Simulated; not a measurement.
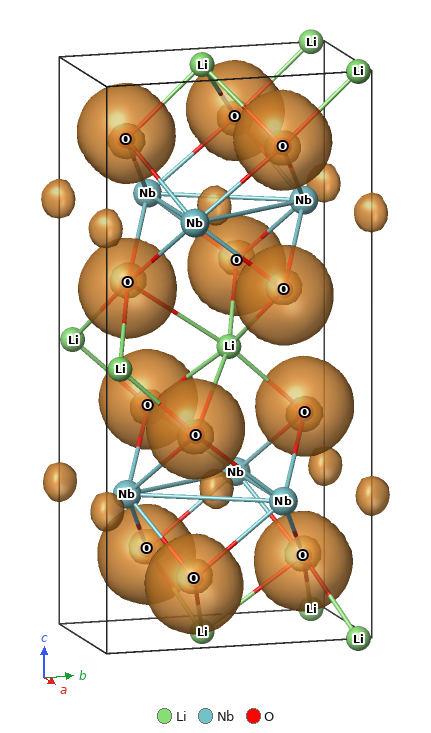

The picture shows: LiNbO2. Isosurface of the electron localisation function at 0.65 (orange), seen slightly off an axis. Core shells and regions of very low density are left out. Sticks mark near contacts.

Space group Cmc2₁; a point of a scan over the structure, not its minimum; changed on purpose from its base cell (mode 8 frozen in at -0.256 Å, equal normal strain along x, y and z +0.0000); PAW files of the earlier set (soft_1).

The calculation used an electronic-structure code, DFT PBE, scalar-relativistic, plane waves, PAW.

```
Li Nb O
1.0
     2.92021    0.00000    0.00000
     0.00000    5.05795    0.00000
     0.00000    0.00000   10.53008
Li Nb O
4 4 8
Cartesian
  1.4601 2.2734 0.0000
  0.0000 4.8024 0.0000
  0.0000 0.2556 5.2650
  1.4601 2.7846 5.2650
  0.0000 1.6860 7.8976
  1.4601 4.2149 7.8976
  1.4601 0.8430 2.6325
  0.0000 3.3720 2.6325
  0.0000 1.6717 1.3034
  1.4601 4.2006 1.3034
  1.4601 0.8573 6.5685
  0.0000 3.3863 6.5685
  0.0000 1.7003 3.9616
  1.4601 4.2293 3.9616
  1.4601 0.8287 9.2267
  0.0000 3.3577 9.2267
```

What do the ELF domains correspond to?

The surface consists of eight regions wrapped around O (the valence shell of each) and four pockets between the atoms, centred on no nucleus (multi-centre or interstitial), counted in one cell of 16 atoms. Regions shared between cells count once. Along the contacts the grid gives the following. Li–O (1.95 Å): the ELF peaks at about 0.85 in the valence shell of O, 0.6 Å from its nucleus, and falls to about 0.05 next to Li; a closed-shell, largely ionic contact. Nb–O (2.14 Å): the ELF peaks at about 0.80 in the valence shell of O, 0.6 Å from its nucleus, and drops to about 0.20 between the two atoms: no localised pair shows between them.

Metal or insulator at this level of theory?

It is gapped, with a Kohn–Sham gap of 1.6 eV on the k-point mesh (the band edges may lie off the mesh, which would make the gap smaller).

Timing: the PBE single point behind this (8 atoms in its input) took 22 s on 2 threads of Arm Neoverse V2, with a peak memory of 0.6 GiB. Launch command: `dft run input.yaml --threads 2 --pin off --max-ram 4096MiB --backend cpu --events-out ev --progress --plain --runs-dir out`. The host was shared with other jobs. The program was a development build.
